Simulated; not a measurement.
# Geometry relaxation of Ti$_{3}$HN$_{3}$ (part 1 of 2)

- system: Ti$_{3}$HN$_{3}$ (slab, 7 atoms in the cell)
- method: DFT PBE, scalar-relativistic, plane waves, PAW, PAW set soft_1, no spin polarisation

The structure derives from an entry of the Crystallography Open Database. The input holds or restrains some coordinates. Forces given for the steps count only the free coordinates. Figures and captions count atoms from 1; the log counts them from 0 in places.

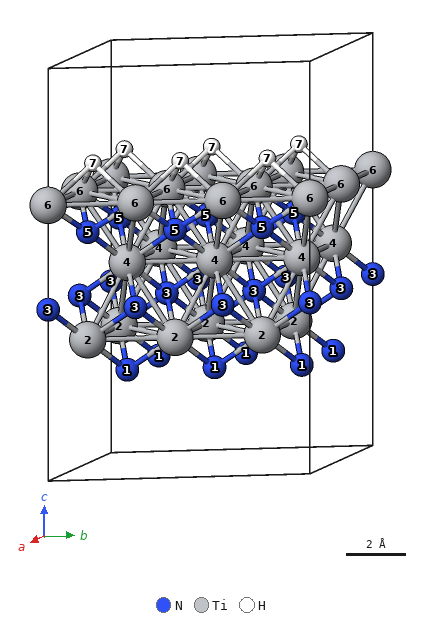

Figure 1. The structure as given in the input (ball-and-stick view of the 2 × 3 repeat of the cell, with the vacuum cut short, seen slightly off an axis; atoms are numbered from 1 in the order of the input). An atom can appear more than once, as a periodic image.

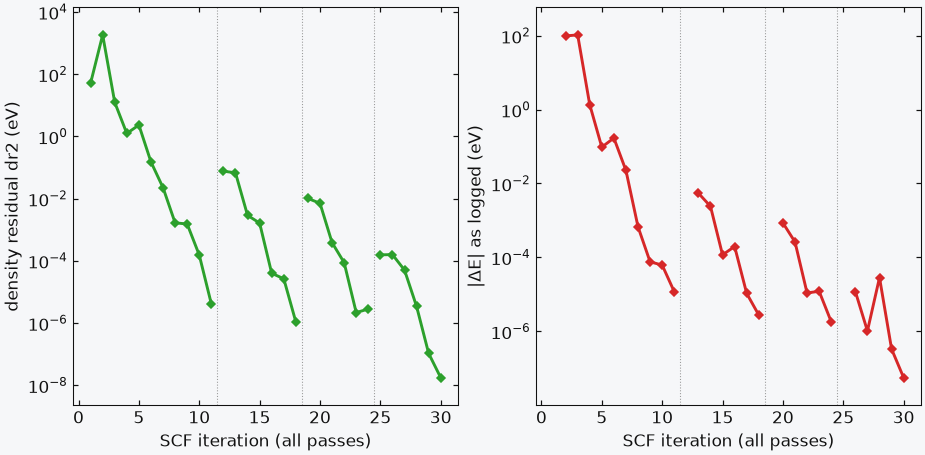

Figure 2. Convergence of the self-consistent field: density residual dr2 and size of the energy change against the SCF iteration. The dotted lines part the SCF passes of the relaxation: geometry steps, rejected trials and re-solves on a re-selected basis. The passes take 11, 7, 6 and 6 iterations.

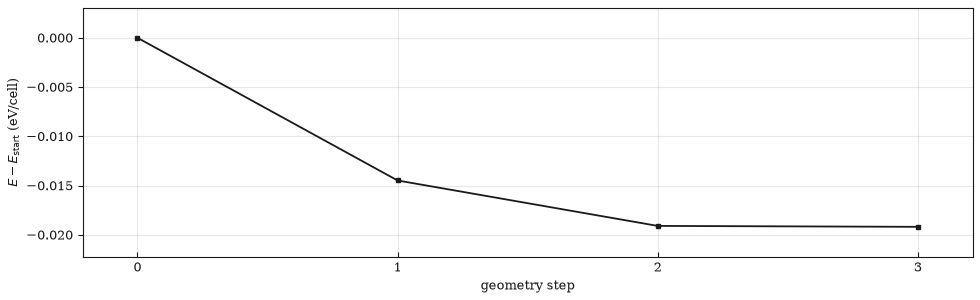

Figure 3. Progress of the restrained relaxation, step by step (the first geometry is step 0 here and step 1 in the log).

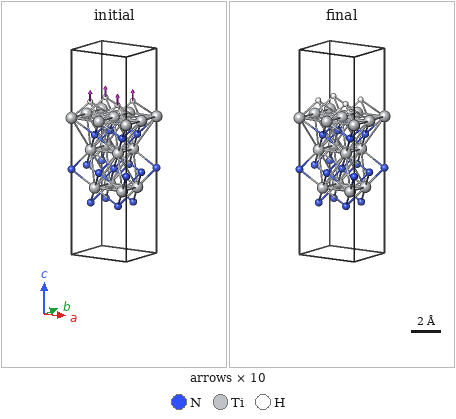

Figure 4. Before (left) and after (right) the restrained relaxation, at one scale (ball-and-stick view of the 2 × 2 repeat of the cell, with the vacuum cut short, seen slightly off an axis). The pink arrows give the displacements, magnified 10 times. The energy falls by 19.2 meV per cell of the calculation in 3 geometry steps. The largest force component goes from 0.47 to 0.001 eV/Å. The largest move is that of H7, 0.083 Å. N and Ti stay in place. The cell doesn't change. Among the contacts that change: Ti6–H7 1.772 → 1.828 Å. Among the angles that change: Ti6–H7–Ti6 99.3° → 95.9°, Ti6–H7–Ti6 88.2° → 85.8°. (Atoms are counted from 1 in the order of the input.)

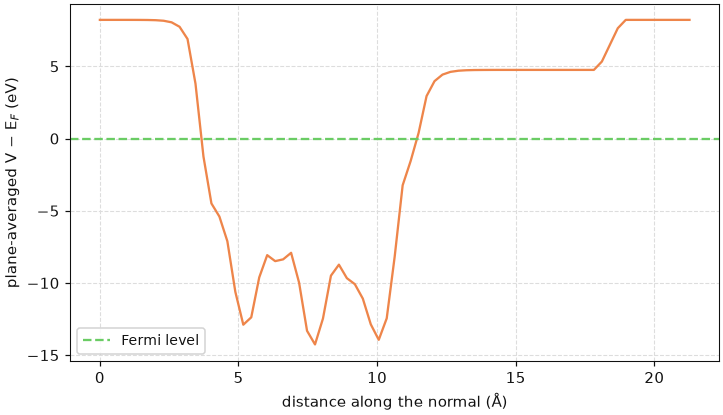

Figure 5. Plane average of the electrostatic potential energy of an electron across the cell, from the Fermi level. The vacuum level lies 4.75 eV above the Fermi level on the upper side and 8.22 eV on the lower.

These pictures come from the run below.

**Input file**
```yaml
crystal:
  lattice:
    - [3.0028555063, 0.0, 0.0]
    - [-1.5014277532, 2.6005491524, 0.0]
    - [0.0, 0.0, 21.5541471692]
  atoms:
    - { symbol: "N", position: [0.3333333333, 0.6666666667, 0.1855791356] }
    - { symbol: Ti, position: [0.6666666667, 0.3333333333, 0.2424549943] }
    - { symbol: "N", position: [0.0, 0.0, 0.2993308528] }
    - { symbol: Ti, position: [0.3333333333, 0.6666666667, 0.357509783] }
    - { symbol: "N", position: [0.6666666667, 0.3333333333, 0.4147299344] }
    - { symbol: Ti, position: [0.0, 0.0, 0.4664599852] }
    - { symbol: H, position: [0.5, 0.3333333333, 0.5211100438] }
basis:
  ecutwfc: 420
kpoints:
  mp_grid: { grid: [9, 9, 1] }
hamiltonian:
  xc: pbe
  pseudopotentials: { kind: paw, paw: { folder: soft_1 } }
scf:
  occupations: { method: gaussian, width: 0.1 }
output:
  forces: true
  eigenvalues: true
relax:
  adjacent_minimum: "off"
  f_tol: 0.025
  max_steps: 16
  constraints: [{ sites: [0, 1, 2, 3, 4, 5] }, { sites: [6], fix: xy }]
efield:
  axis: 3
  dipole_correction: true
  ramp_width: 0.04
```

Command:
```bash
dft run input.yaml --threads 2 --pin off --max-ram 6144MiB --backend cpu --events-out ev --progress --plain --runs-dir out
```

**What the program printed**
```
Engine: dft, x86_64-unknown-linux-gnu
Pseudopotentials: kind: paw
Pseudopotential: N, paw, valence charge 5, recommended cutoff 420 eV (normal), [file]
Pseudopotential: Ti, paw, valence charge 12, recommended cutoff 420 eV (normal), [file]
Pseudopotential: H, paw, valence charge 1, recommended cutoff 420 eV (normal), [file]
Functional definition: PBE
  parameter kappa = 0.804
  parameter beta = 0.06672455060314922
  exchange = pbe_x(kappa = kappa, mu = beta*pi^2/3)
  correlation = pbe_c(beta = beta)
Crystal: 7 atoms, lattice volume = 168.318 Å³
Basis set: ecut = 420 eV, 3205 PW (Γ), exchange–correlation on 48×48×300 points (8 copies of the dense FFT grid, shifted against one another)
Bands: 33, of which v1, the nominal top of the filled ones, is band 26 counted from 1 (25 counted from 0)
Symmetry: 1 space group operations
Space group: P1 (ITA 1), of the structure as read, at distance tolerance 5.5e-5 Å
k-points: 41 of 81 (time reversal used)
Non-local potential: N, projectors of the file, l = 0: 2, l = 1: 2, l = 2: 1
Non-local potential: Ti, projectors of the file, l = 0: 3, l = 1: 2, l = 2: 3, l = 3: 1
Non-local potential: H, projectors of the file, l = 0: 2, l = 1: 1
PAW form: soft (Blöchl's): semilocal exchange-correlation on the pseudo side does not see the compensation charge
PAW one-centre angular grid: N, 110 points (default); XC on 64 Gauss nodes
PAW one-centre angular grid: Ti, 590 points (default); XC on 64 Gauss nodes
PAW one-centre angular grid: H, 110 points (default); XC on 64 Gauss nodes
Initial density: superposition of atomic densities (neutral atoms: chi_scale 0, normalization atom)
Initial wavefunctions: pseudopotential atomic-orbital guess
Functional: x = pbe(κ = 0.804, μ = 0.2195149727645171), c = pbe(β = 0.06672455060314922)
SCF iter   1: F=—  HF=-8681.187136 eV  |F-HF|=—  |Δ(HF+E_count)|=         —  Δρ=1.28e-1  dr2=5.14e1  ethr=3.10e-3  p=0.000 e·Å  D=2.80e-6 V/Å  ΔV_dip=-0.00 eV  dr2_dipole=1.07e1  V_vac-E_F(+/−)=8.34/8.34 eV  ⟨swp⟩=8.0  Hψ=7029  notcnv=0
efield: sawtooth ramp at fractional position 0.8333 (placed from the atoms, in the widest stretch of the axis that holds none; the zero of the levels goes with the place), width 0.0400; the density the first Hamiltonian is built on has a dipole p = 0.000 e·Å; the dipole correction subtracts the counter field D = 2.80e-6 V/Å, which shifts the + side's vacuum level by -0.00 eV against the − side's; the planar-averaged density in the ramp window peaks in size at 4.2e-6 e/Å³
preconditioner: auto → LDOS  [insulator: Δε(μ)=0.215 eV  Ē_g=9.710 eV  σ=0.100 eV  W_gap=0.79  n_scr=14 (ndim 8)  ℏωp=15.1 eV  f_vac=0.540  D(μ)=0.71/eV (n_scr^D=6)  ε∞_Penn≈3.4  β→1.0]
SCF iter   2: F=—  HF=-8779.499863 eV  |F-HF|=—  |Δ(HF+E_count)|=    9.83e1  Δρ=4.50e-1  dr2=1.83e3  ethr=3.10e-3  p=1.015 e·Å  D=1.09e0 V/Å  ΔV_dip=-23.51 eV  dr2_dipole=7.56e2  V_vac-E_F(+/−)=0.15/23.66 eV  ⟨swp⟩=11.7  Hψ=6659  notcnv=0  defer=126  recentre
SCF iter   3: F=—  HF=-8674.783823 eV  |F-HF|=—  |Δ(HF+E_count)|=    1.05e2  Δρ=5.20e-2  dr2=1.24e1  ethr=3.10e-3  p=0.038 e·Å  D=4.08e-2 V/Å  ΔV_dip=-0.88 eV  dr2_dipole=3.81e0  V_vac-E_F(+/−)=7.28/8.16 eV  ⟨swp⟩=7.2  Hψ=5295  notcnv=0  defer=62
SCF iter   4: F=—  HF=-8673.427173 eV  |F-HF|=—  |Δ(HF+E_count)|=    1.36e0  Δρ=1.84e-2  dr2=1.24e0  ethr=3.10e-3  p=0.126 e·Å  D=1.35e-1 V/Å  ΔV_dip=-2.91 eV  dr2_dipole=3.03e-1  V_vac-E_F(+/−)=5.21/8.12 eV  ⟨swp⟩=5.1  Hψ=3275  notcnv=0  defer=59
SCF iter   5: F=—  HF=-8673.523490 eV  |F-HF|=—  |Δ(HF+E_count)|=   9.63e-2  Δρ=2.48e-2  dr2=2.32e0  ethr=2.39e-3  p=0.148 e·Å  D=1.59e-1 V/Å  ΔV_dip=-3.42 eV  dr2_dipole=5.57e-2  V_vac-E_F(+/−)=5.16/8.58 eV  ⟨swp⟩=3.9  Hψ=2541  notcnv=0  defer=52
SCF iter   6: F=—  HF=-8673.353620 eV  |F-HF|=—  |Δ(HF+E_count)|=   1.70e-1  Δρ=6.66e-3  dr2=1.51e-1  ethr=2.39e-3  p=0.144 e·Å  D=1.55e-1 V/Å  ΔV_dip=-3.33 eV  dr2_dipole=1.24e-2  V_vac-E_F(+/−)=4.92/8.25 eV  ⟨swp⟩=4.3  Hψ=2031  notcnv=0  defer=53
SCF iter   7: F=—  HF=-8673.331094 eV  |F-HF|=—  |Δ(HF+E_count)|=   2.25e-2  Δρ=2.65e-3  dr2=2.24e-2  ethr=2.90e-4  p=0.154 e·Å  D=1.65e-1 V/Å  ΔV_dip=-3.56 eV  dr2_dipole=6.92e-4  V_vac-E_F(+/−)=4.69/8.25 eV  ⟨swp⟩=2.8  Hψ=2274  notcnv=0  defer=50
SCF iter   8: F=—  HF=-8673.330423 eV  |F-HF|=—  |Δ(HF+E_count)|=   6.72e-4  Δρ=7.46e-4  dr2=1.66e-3  ethr=4.31e-5  p=0.157 e·Å  D=1.69e-1 V/Å  ΔV_dip=-3.63 eV  dr2_dipole=3.16e-8  V_vac-E_F(+/−)=4.58/8.21 eV  ⟨swp⟩=2.7  Hψ=2467  notcnv=0  defer=52
SCF iter   9: F=—  HF=-8673.330499 eV  |F-HF|=—  |Δ(HF+E_count)|=   7.58e-5  Δρ=5.39e-4  dr2=1.52e-3  ethr=3.20e-6  p=0.157 e·Å  D=1.68e-1 V/Å  ΔV_dip=-3.63 eV  dr2_dipole=2.96e-4  V_vac-E_F(+/−)=4.57/8.21 eV  ⟨swp⟩=2.0  Hψ=1793  notcnv=0  defer=52
SCF iter  10: F=—  HF=-8673.330437 eV  |F-HF|=—  |Δ(HF+E_count)|=   6.20e-5  Δρ=2.11e-4  dr2=1.53e-4  ethr=2.92e-6  p=0.157 e·Å  D=1.69e-1 V/Å  ΔV_dip=-3.64 eV  dr2_dipole=5.50e-6  V_vac-E_F(+/−)=4.57/8.21 eV  ⟨swp⟩=1.6  Hψ=1460  notcnv=0  defer=52
SCF iter  11: F=-8673.330422 eV  HF=-8673.330425 eV  |F-HF|=3.17e-6  |Δ(HF+E_count)|=   1.18e-5  Δρ=4.43e-5  dr2=4.11e-6  ethr=3.00e-8  p=0.157 e·Å  D=1.69e-1 V/Å  ΔV_dip=-3.64 eV  dr2_dipole=2.20e-7  V_vac-E_F(+/−)=4.57/8.21 eV  ⟨swp⟩=16.7  Hψ=9727  notcnv=0
SCF 1 converged in 11 iterations: F = -8673.330422 eV  dr2 = 4.11e-6
  greatest PAW one-centre occupation: 0.999 electrons in one spin orbital (limit 2), on the Ti atom at site 1 (counted from 0), in its partial waves of l = 0
relax step   1: F+E_penalty+E_count = -8673.33042161 eV  Δ(F+E_penalty+E_count) = +0.000e0 eV  max|allowed force component| = 4.699e-1 eV/Å  Δτ_max = 0.0000 Å  (11 SCF iters, dr2 threshold 1.56e-5 eV, accepted)
Initial density: handed on by an earlier stage of this run
Initial wavefunctions: those handed on with the density
iter 1 solved again at ethr=1.54e-4 eV; its pass at ethr=3.10e-3 eV (dr2=7.99e-2 eV) is discarded
SCF iter   1: F=—  HF=-8673.353102 eV  |F-HF|=—  |Δ(HF+E_count)|=         —  Δρ=4.58e-3  dr2=7.60e-2  ethr=1.54e-4  p=0.157 e·Å  D=1.69e-1 V/Å  ΔV_dip=-3.64 eV  dr2_dipole=6.76e-3  V_vac-E_F(+/−)=4.56/8.20 eV  ⟨swp⟩=1.6  Hψ=3912  notcnv=0  defer=57
efield: sawtooth ramp at fractional position 0.8333 (handed on by an earlier solve), width 0.0400; the density the first Hamiltonian is built on has a dipole p = 0.157 e·Å; the dipole correction subtracts the counter field D = 1.69e-1 V/Å, which shifts the + side's vacuum level by -3.64 eV against the − side's; the planar-averaged density in the ramp window peaks in size at 2.3e-6 e/Å³
preconditioner: auto → LDOS  [metal: Δε(μ)=0.050 eV  Ē_g=7.468 eV  σ=0.100 eV  W_gap=0.26  n_scr=14 (ndim 8)  ℏωp=15.1 eV  f_vac=0.555  D(μ)=1.56/eV (n_scr^D=8)  β→1.0]
SCF iter   2: F=—  HF=-8673.347622 eV  |F-HF|=—  |Δ(HF+E_count)|=   5.48e-3  Δρ=2.68e-3  dr2=6.73e-2  ethr=1.46e-4  p=0.143 e·Å  D=1.54e-1 V/Å  ΔV_dip=-3.31 eV  dr2_dipole=1.81e-2  V_vac-E_F(+/−)=4.94/8.25 eV  ⟨swp⟩=2.3  Hψ=1915  notcnv=0  defer=57
SCF iter   3: F=—  HF=-8673.345210 eV  |F-HF|=—  |Δ(HF+E_count)|=   2.41e-3  Δρ=8.49e-4  dr2=2.89e-3  ethr=1.29e-4  p=0.145 e·Å  D=1.56e-1 V/Å  ΔV_dip=-3.37 eV  dr2_dipole=6.48e-4  V_vac-E_F(+/−)=4.85/8.21 eV  ⟨swp⟩=2.0  Hψ=1581  notcnv=0  defer=57
SCF iter   4: F=—  HF=-8673.345093 eV  |F-HF|=—  |Δ(HF+E_count)|=   1.17e-4  Δρ=7.10e-4  dr2=1.63e-3  ethr=5.56e-6  p=0.146 e·Å  D=1.57e-1 V/Å  ΔV_dip=-3.38 eV  dr2_dipole=1.68e-7  V_vac-E_F(+/−)=4.85/8.23 eV  ⟨swp⟩=3.0  Hψ=2381  notcnv=0  defer=58
SCF iter   5: F=—  HF=-8673.344896 eV  |F-HF|=—  |Δ(HF+E_count)|=   1.97e-4  Δρ=1.34e-4  dr2=3.96e-5  ethr=3.13e-6  p=0.146 e·Å  D=1.56e-1 V/Å  ΔV_dip=-3.37 eV  dr2_dipole=6.90e-7  V_vac-E_F(+/−)=4.85/8.22 eV  ⟨swp⟩=2.0  Hψ=1693  notcnv=0  defer=58
SCF iter   6: F=—  HF=-8673.344907 eV  |F-HF|=—  |Δ(HF+E_count)|=   1.06e-5  Δρ=9.43e-5  dr2=2.64e-5  ethr=2.65e-8  p=0.146 e·Å  D=1.57e-1 V/Å  ΔV_dip=-3.38 eV  dr2_dipole=2.51e-6  V_vac-E_F(+/−)=4.85/8.22 eV  ⟨swp⟩=14.0  Hψ=7273  notcnv=0
SCF iter   7: F=-8673.344909 eV  HF=-8673.344909 eV  |F-HF|=1.38e-7  |Δ(HF+E_count)|=   2.76e-6  Δρ=2.37e-5  dr2=1.08e-6  ethr=2.65e-8  p=0.146 e·Å  D=1.57e-1 V/Å  ΔV_dip=-3.38 eV  dr2_dipole=3.08e-9  V_vac-E_F(+/−)=4.84/8.22 eV  ⟨swp⟩=4.5  Hψ=5735  notcnv=0
SCF 2 converged in 7 iterations: F = -8673.344909 eV  dr2 = 1.08e-6
relax step   2: F+E_penalty+E_count = -8673.34490914 eV  Δ(F+E_penalty+E_count) = -1.449e-2 eV  max|allowed force component| = 2.209e-1 eV/Å  Δτ_max = 0.1251 Å  (7 SCF iters, dr2 threshold 1.38e-5 eV, accepted)
```

Time and hardware: the PBE relaxation behind this (7 atoms in its input) took 52 s of wall time on 2 threads of Intel Xeon Platinum 8259CL (Skylake/Cascade Lake), with a peak memory of 0.59 GiB. The host was shared with other jobs. The program was a development build.
